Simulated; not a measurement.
# Diffusion barrier of Cr in Ga, part 2 of 4

How high is the barrier in Ga when Cr trades places with a neighbouring Ga vacancy? Supercell of 16 sites; relaxed ends, then a climbing-image band.

DFT PBE, scalar-relativistic, plane waves, PAW.

## Step 4: The cell after the jump, relaxed

Cr now sits on the site that was empty.

Input file input.yaml:

```yaml
crystal:
  lattice:
    - [4.5730242332, 0.0, -4.5892519258]
    - [4.5730242332, 0.0, 4.5892519258]
    - [0.0, -7.7407202003, 0.0]
  atoms:
    - { symbol: Cr, position: [-0.0412599718, 0.5412599718, -0.1562923083], spin: 4.08 }
    - { symbol: Ga, position: [0.2912599718, 0.7087400282, 0.6562923083] }
    - { symbol: Ga, position: [0.5412599718, 0.9587400282, 0.1562923083] }
    - { symbol: Ga, position: [0.7912599718, 0.2087400282, 0.6562923083] }
    - { symbol: Ga, position: [0.7912599718, 0.7087400282, 0.3437076917] }
    - { symbol: Ga, position: [0.0412599718, 0.9587400282, 0.8437076917] }
    - { symbol: Ga, position: [0.2912599718, 0.2087400282, 0.3437076917] }
    - { symbol: Ga, position: [0.5412599718, 0.4587400282, 0.8437076917] }
    - { symbol: Ga, position: [0.2087400282, 0.7912599718, 0.3437076917] }
    - { symbol: Ga, position: [0.4587400282, 0.0412599718, 0.8437076917] }
    - { symbol: Ga, position: [0.7087400282, 0.2912599718, 0.3437076917] }
    - { symbol: Ga, position: [0.2087400282, 0.2912599718, 0.6562923083] }
    - { symbol: Ga, position: [0.4587400282, 0.5412599718, 0.1562923083] }
    - { symbol: Ga, position: [0.7087400282, 0.7912599718, 0.6562923083] }
    - { symbol: Ga, position: [0.9587400282, 0.0412599718, 0.1562923083] }
basis:
  ecutwfc: 420
  xc_grid: 2
kpoints:
  mp_grid: { grid: [4, 4, 3], shift: [0.5, 0.5, 0.0] }
hamiltonian:
  xc: pbe
scf:
  occupations: { method: gaussian, width: 0.1 }
output:
  forces: true
  stress: false
  eigenvalues: true
  populations: true
  write_density: true
  write_potential: true
  elf: true
  volumetric_format: npy
magnetization:
  spin_polarized: true
relax:
  adjacent_minimum: "off"
  f_tol: 0.02
  max_steps: 60
```

On the command line:

```bash
$ dft run input.yaml --threads 4 --pin off --max-ram 8192MiB --backend cpu --events-out ev --progress --plain --runs-dir out
```

The program printed (excerpt; [...] marks lines left out):

```text
Warning: RAYON_NUM_THREADS=4 ignored (pool sized by the plan → 4); use --threads N
[...]
Pseudopotentials: kind: paw
Pseudopotential: Cr, paw, valence charge 14, recommended cutoff 420 eV (normal), Cr.paw
Pseudopotential: Ga, paw, valence charge 13, recommended cutoff 420 eV (normal), Ga.paw
Functional definition: PBE
[...]
Crystal: 15 atoms, lattice volume = 324.905 Å³
[...]
relax step   7: F+E_penalty+E_count = -56338.12246614 eV  Δ(F+E_penalty+E_count) = -1.815e-3 eV  max|allowed force component| = 8.321e-3 eV/Å  Δτ_max = 0.0318 Å  (8 SCF iters, dr2 threshold 1.03e-6 eV, accepted)
[...]
SCF iter   1: F=—  HF=-56338.122467 eV  |F-HF|=—  |Δ(HF+E_count)|=         —  Δρ=1.51e-6 (↑1.51e-6 ↓1.25e-6)  dr2=7.91e-8  dr2_m=1.65e-10  M=4.207 μB ∫|m|=4.708 μB  β_m=0.65  ethr=4.04e-11  ⟨swp⟩=1.0  Hψ=9216  notcnv=0
[...]
spin=Collinear: Kerker preconditioning applied to the charge; magnetization (m = ρ↑ − ρ↓) channel mixes plain (no charge-response kernel on spin).
```

## Step 5: More of the same log: Cr after trading places with the vacancy, charge +0, atoms relaxed

The log, continued:

```text
SCF iter   2: F=—  HF=-56338.122467 eV  |F-HF|=—  |Δ(HF+E_count)|=   1.31e-8  Δρ=9.96e-7 (↑9.96e-7 ↓9.80e-7)  dr2=4.13e-8  dr2_m=3.03e-10  M=4.207 μB ∫|m|=4.708 μB  β_m=0.65  ethr=4.04e-11  ⟨swp⟩=2.0  Hψ=4147  notcnv=0
SCF iter   3: F=-56338.122467 eV  HF=-56338.122467 eV  |F-HF|=3.17e-9  |Δ(HF+E_count)|=   2.25e-9  Δρ=4.15e-7 (↑4.15e-7 ↓3.87e-7)  dr2=5.37e-9  dr2_m=4.72e-11  M=4.207 μB ∫|m|=4.708 μB  ethr=2.11e-11  ⟨swp⟩=5.0  Hψ=20590  notcnv=0
SCF 8 converged in 3 iterations: F = -56338.122467 eV  dr2 = 5.37e-9
relax step   8: F+E_penalty+E_count = -56338.12246682 eV  Δ(F+E_penalty+E_count) = -6.821e-7 eV  max|allowed force component| = 8.357e-3 eV/Å  Δτ_max = 0.0000 Å  (3 SCF iters, accepted)
SCF converged after 3 iterations
Magnetization: 4.2074 μB (100.1037 up, 95.8963 down)
Absolute magnetization: 4.7099 μB (∫|ρ↑−ρ↓|, with the PAW one-centre terms)
Spin contamination: 0.4357 ħ² per cell (⟨S²⟩ above its minimum at these occupations)
Per-site moments (μB) at R_I (Å): [(3.7115435397437917, 1.1288068586523599), (-0.001417461301081846, 1.0461541183572491), (0.002772398157981128, 1.0595945557863153), (-0.0014174613010820962, 1.0461541183572491), (0.003554202642868641, 1.0486479225985785), (-0.004025978977986162, 1.0286606641182179), (-0.0012163773816060458, 1.047475437650844), (-0.00402597897798629, 1.0286606641182177), (0.00233961920866523, 1.0461541183572491), (0.01051704094760718, 1.0595945557863153), (0.0023396192086653322, 1.0461541183572491), (-0.015516795996437441, 1.047475437650844), (0.00245793129112054, 1.0286606641182177), (-0.014316538524360226, 1.0486479225985785), (0.002457931291120695, 1.0286606641182179)]
Free energy (F): -56338.122467 eV
Harris-Foulkes:  -56338.122467 eV  (|F-HF|=3.17e-9)
Internal energy: -56338.103893 eV  (E = F + TS)
E sigma→0 (E₀):  -56338.113180 eV
Entropy (-TS):   -0.018574 eV (-1.238 meV/atom)
Fermi energy:    7.862793 eV
--- Per-component energies (eV) ---
  E_band       = -1106.105837
  E_kinetic    = 1946.257068
  E_local      = -29880.862671  (includes V_loc(G=0)·N_el)
  E_nonlocal   = 6001.638471
  E_hartree    = 13876.864264
  E_xc         = -1103.062279
  E_vxc        = -982.484314  (∫ρ·V_xc dr)
  E_paw        = -29008.467898  (= ΣΔE_a)
  E_vpaw       = -5944.380991  (= ΣTr[D̂ρ^β])
  E_aug_tail   = -0.001251  (compensation charges beyond the density's cutoff)
  E_ewald      = -18170.469597
  E_smearing   = -0.018574  (= −TS)
  E_closure    = -0.000000  (closes the sum)
  Σ components = -56338.122467   (vs F -56338.122467, Δ=0.00e0)
--- Forces (eV/Å), atoms counted from 1 ---
  atom   1  Cr     0.00000000    -0.00305336    -0.00541211
  atom   2  Ga    -0.00266992     0.00340377     0.00114546
  atom   3  Ga     0.00000000     0.00571377     0.00476801
  atom   4  Ga     0.00266992     0.00340377     0.00114546
  atom   5  Ga     0.00000000    -0.00835718    -0.00100246
  atom   6  Ga     0.00638396     0.00064196    -0.00007738
  atom   7  Ga     0.00000000    -0.00525350    -0.00056740
  atom   8  Ga    -0.00638396     0.00064196    -0.00007738
  atom   9  Ga     0.00634511    -0.00634349     0.00154103
  atom  10  Ga     0.00000000    -0.00181128     0.00441833
  atom  11  Ga    -0.00634511    -0.00634349     0.00154103
  atom  12  Ga     0.00000000     0.00161702     0.00136604
  atom  13  Ga    -0.00330674     0.00632682    -0.00196877
  atom  14  Ga     0.00000000     0.00308175    -0.00484860
  atom  15  Ga     0.00330674     0.00632682    -0.00196877
  max |Σ_I F_I| component: 4.66e-6 eV/Å
--- Band table (eV; the first three rows and the last of 32) ---
  k-point 0 ↑: bands = ["-64.6730", "-36.0768", "-36.0719", "-36.0681", "-7.1499", "-7.1344", "-7.1149", "-7.0984", "-7.0902", "-7.0873", "-7.0773", "-7.0703", "-7.0670", "-7.0523", "-7.0446", "-7.0417", "-7.0322", "-7.0158", "-7.0146", "-7.0094", "-7.0034", "-6.9963", "-6.9923", "-6.9864", "-6.9776", "-6.9738", "-6.9647", "-6.9615", "-6.9518", "-6.9488", "-6.9428", "-6.9340", "-6.9210", "-6.9162", "-6.9115", "-6.9030", "-6.8909", "-6.8822", "-6.8763", "-6.8680", "-6.8606", "-6.8519", "-6.8384", "-6.8329", "-6.8286", "-6.8226", "-6.8151", "-6.8079", "-6.8021", "-6.7956", "-6.7829", "-6.7764", "-6.7713", "-6.7574", "-6.7526", "-6.7434", "-6.7332", "-6.7248", "-6.7198", "-6.7180", "-6.7101", "-6.6948", "-6.6912", "-6.6833", "-6.6694", "-6.6587", "-6.6580", "-6.6505", "-6.6434", "-6.6363", "-6.6272", "-6.6210", "-6.6103", "-6.6011", "-2.2976", "-0.6317", "0.0693", "0.4136", "1.3064", "1.5961", "1.8230", "2.2499", "2.4060", "3.2450", "3.6003", "4.0910", "4.7222", "4.7601", "4.8726", "5.4624", "5.6873", "5.8725", "6.1007", "6.2598", "6.4638", "6.6990", "6.8008", "6.9458", "7.3034", "7.4374", "7.6269", "8.1756", "8.8261", "8.9140", "9.6983", "9.9894", "10.3460", "10.9533", "10.9947", "11.3057", "11.3558", "11.7608", "11.9849", "12.3352", "12.4043", "12.6874", "12.9354", "13.1897", "13.4741", "13.7380", "13.9018"]
[... 3 lines left out ...]
--- Relaxed structure (8 steps of the walk, 8 accepted, 0 SCFs on fresh bases) ---
  F+E_penalty+E_count = -56338.12246682 eV   max|allowed force component| = 8.357e-3 eV/Å
  atoms:
    - { symbol: Cr, position: [-0.05101607479364603, 0.551016074793646, -0.14368145741858138] }
    - { symbol: Ga, position: [0.2715718538391796, 0.7183646910574829, 0.6602501531763602] }
    - { symbol: Ga, position: [0.5013356643721554, 0.9986643356278444, 0.1715743536704654] }
    - { symbol: Ga, position: [0.781635308942517, 0.2284281461608204, 0.6602501531763602] }
    - { symbol: Ga, position: [0.7778887228061553, 0.7221112771938445, 0.33596078568235166] }
    - { symbol: Ga, position: [0.026135878144143365, 0.9661918907682456, 0.8363477081616272] }
    - { symbol: Ga, position: [0.23050465894688568, 0.2694953410531143, 0.3401195518888405] }
    - { symbol: Ga, position: [0.5338081092317545, 0.4738641218558565, 0.8363477081616272] }
    - { symbol: Ga, position: [0.22901329320952138, 0.7162670070185352, 0.33456120110528464] }
    - { symbol: Ga, position: [0.4562034371855286, 0.04379656281447128, 0.8440735475735118] }
    - { symbol: Ga, position: [0.7837329929814647, 0.27098670679047854, 0.33456120110528464] }
    - { symbol: Ga, position: [0.20034960137278515, 0.29965039862721476, 0.6662139385554827] }
    - { symbol: Ga, position: [0.5056211185154951, 0.49246960070414175, 0.1572575287152775] }
    - { symbol: Ga, position: [0.7044250641502013, 0.7955749358497984, 0.652613789430829] }
    - { symbol: Ga, position: [1.0075303992958582, -0.0056211185154949606, 0.1572575287152775] }
--- Löwdin populations: 15 sites ---
  site symbol       q [e]    m [muB]
     0     Cr     13.2449     4.2215
     1     Ga     13.0692     0.0033
     2     Ga     12.9620     0.0030
     3     Ga     13.0692     0.0033
     4     Ga     12.9987     0.0130
     5     Ga     13.1307    -0.0057
     6     Ga     12.9648    -0.0033
     7     Ga     13.1307    -0.0057
     8     Ga     12.9810     0.0084
     9     Ga     12.9607     0.0368
    10     Ga     12.9810     0.0084
    11     Ga     13.0711    -0.0511
    12     Ga     13.0429     0.0061
    13     Ga     13.0588    -0.0582
    14     Ga     13.0429     0.0061
  spilling = 0.001486 (of n_electrons = 196.000000)
```

It took 4.4 min on 4 threads of Intel Xeon Platinum 8488C (Sapphire Rapids), shared host; peak memory 1.7 GiB.

Relaxation path:

```tsv
step	energy from step 1 (eV/cell)	largest force component (eV/Å)
1	0.0000	0.3704
2	-0.1087	0.1738
3	-0.1808	0.1116
4	-0.2191	0.1048
5	-0.2411	0.0634
6	-0.2459	0.0531
7	-0.2478	0.0083
8	-0.2478	0.0084
```

Step 1 is the start. Step 8 solves the same geometry again.

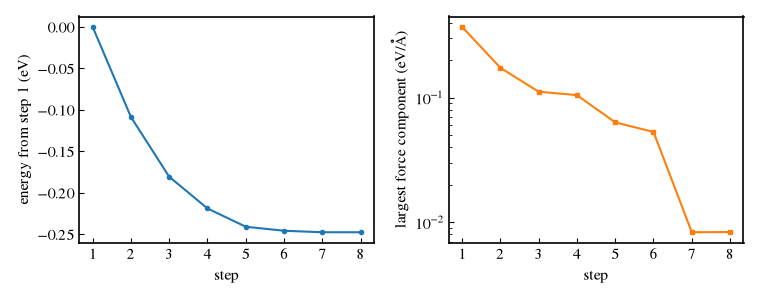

Energy and largest force along the relaxation.

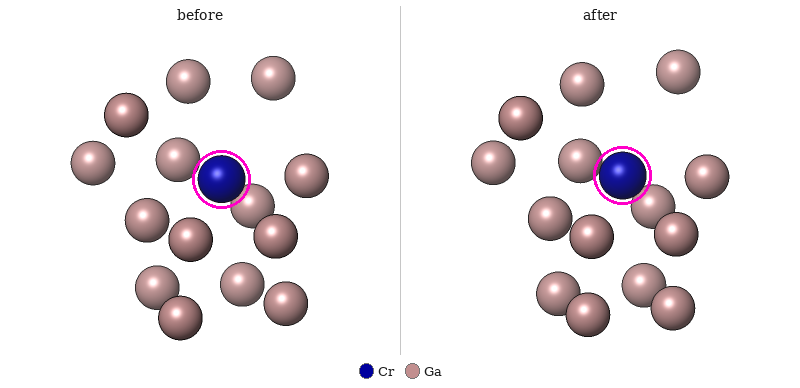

Before and after, at one scale. Each atom of the cell is drawn once, at one copy chosen for all pictures, so bonds across the cell's faces may be missing.

Largest move: Ga7, 0.56 Å.

Total moment 4.21 μB. The largest moments inside atomic spheres (μB): Cr1 (3.71).

For the maps the cell is shifted so that the defect's site lies at its middle.

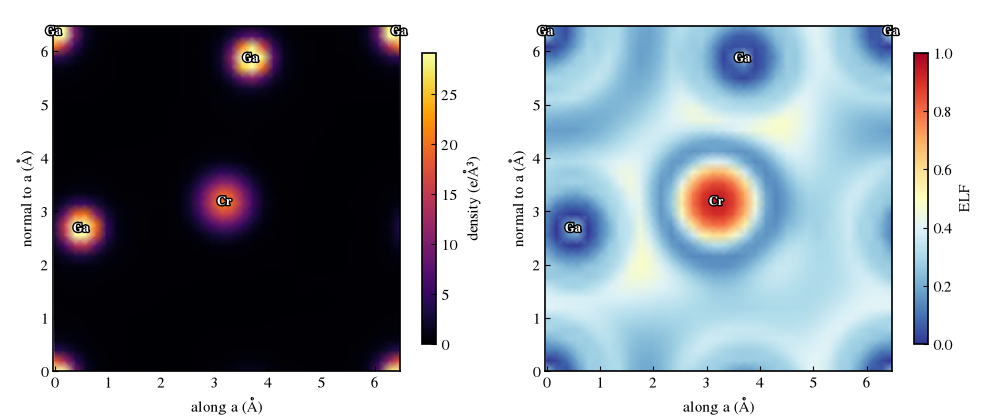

Density (left) and ELF (right) in a lattice plane of the grid's cell (edges 6.48 and 6.48 Å, at 0.485 of the third edge), which holds Cr and Ga. Only atoms in the plane are labelled; the density scale stops at 29.15 e/Å³. Both are smooth fields of the valence electrons: close to the nuclei they are not physical.

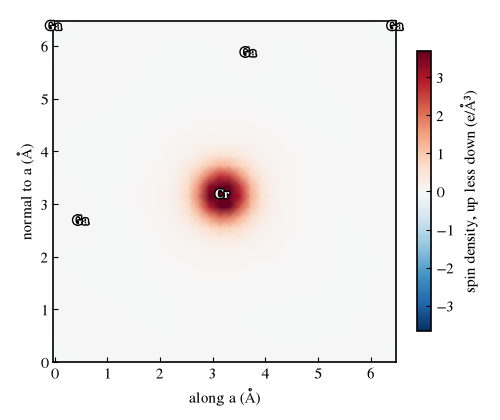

Spin density in a lattice plane of the grid's cell (edges 6.48 and 6.48 Å, at 0.485 of the third edge), which holds Cr and Ga.

Outside the cores ELF peaks at 0.67 on the Ga–Ga line, 1.3 Å from Ga; 0.67 between the atoms, 1.3 Å from Ga; 0.50 beside Ga, off the lines to its neighbours, 1.4 Å from Ga.

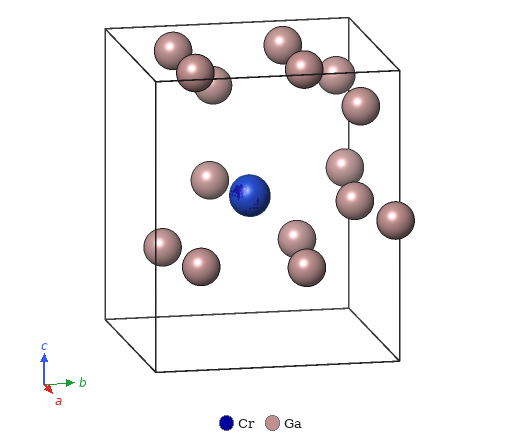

Surfaces of spin density at ±1.367 e/Å³ (blue: more up, orange: more down), with the defect at the middle of the cell.

[end of part 2 of 4]
